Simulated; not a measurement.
# Counting the atoms in a cell of LaPb₃

LaPb₃ in the cubic space group Pm3̄m, with a = 4.880 Å. Cell and atoms were relaxed with PBEsol.

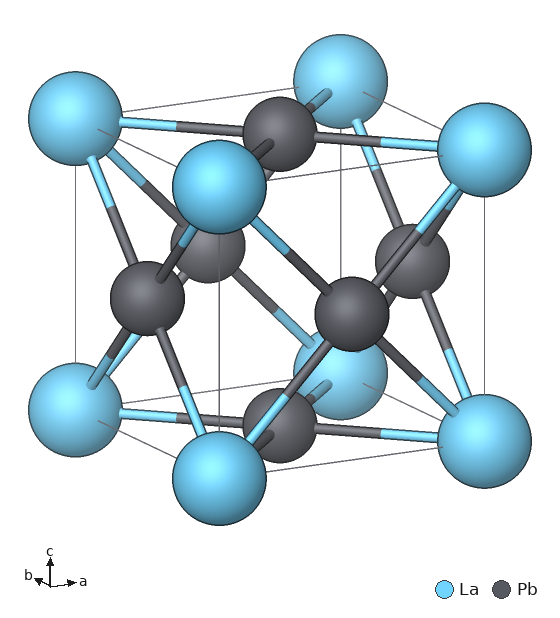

The picture shows more atoms than one cell owns: a corner is shared by eight cells, an edge by four and a face by two. That gives:

```
element        place  drawn  share of each  atoms
     La  at a corner      8            1/8      1
     Pb    on a face      6            1/2      3
```

So the cell holds 1 La and 3 Pb, which is one formula unit of LaPb₃.

Its volume is 116.25 Å³ and the atoms in it weigh 760.51 u, so the density is 760.51 × 1.6605 / 116.25 = 10.86 g/cm³.

Run time: 18 s on 2 threads of Arm Neoverse N1, shared host (cell relaxation, PBEsol, LaPb3, 4 atoms, k-mesh 7×7×7, cutoff 420 eV).
